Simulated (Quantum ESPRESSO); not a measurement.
# Infrared and Raman lines of ZrO₂

ZrO₂ in the tetragonal space group P4₂/nmc, with a = 3.556 Å and c = 5.108 Å. The modes were computed with LDA in Quantum ESPRESSO (a plane-wave cutoff of 1143 eV and 8 × 8 × 4 k-points), at the computed lattice constants. Each line is drawn with a width of 6 cm⁻¹, chosen for the plot; the lines are those of transverse modes, and the longitudinal ones of polar modes lie higher.

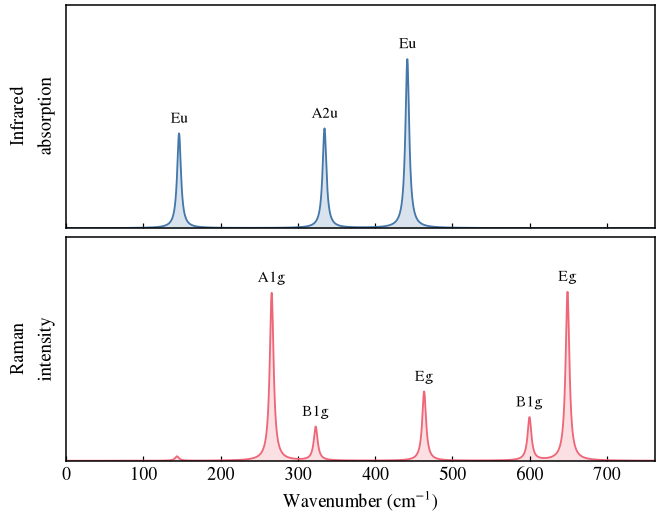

Of the 18 modes at the zone centre three are acoustic. The other 15 lie at ten frequencies. The strongest infrared line is the Eu one at 441.8 cm⁻¹. In the Raman spectrum the Eg mode at 649.2 cm⁻¹ is the strongest. The crystal has a centre of inversion, so no mode shows in both spectra. The mode at 663 cm⁻¹ has next to no strength in either spectrum.

Pure ZrO₂ takes this form only at high temperature.

Measured cost of this study's runs, whether or not they are used above (LDA, ZrO2, 6 atoms, k-mesh 8×8×4, cutoff 84 Ry), on shared hosts:

| program | run | hardware | wall time |
| --- | --- | --- | --- |
| Quantum ESPRESSO's pw.x | SCF | 8 MPI ranks of Arm Neoverse V2 | 26 s |
| Quantum ESPRESSO's ph.x | phonons by linear response | 8 MPI ranks of Arm Neoverse V2 | 29 min |
| Quantum ESPRESSO's dynmat.x | zone-centre modes, IR and Raman | 1 thread of Arm Neoverse V2 | 0.46 s |

Each time is that of one step. Some steps read the files of earlier runs, which need not all be listed here.

[This study's Quantum ESPRESSO runs used a patched development version (8.0dev).]
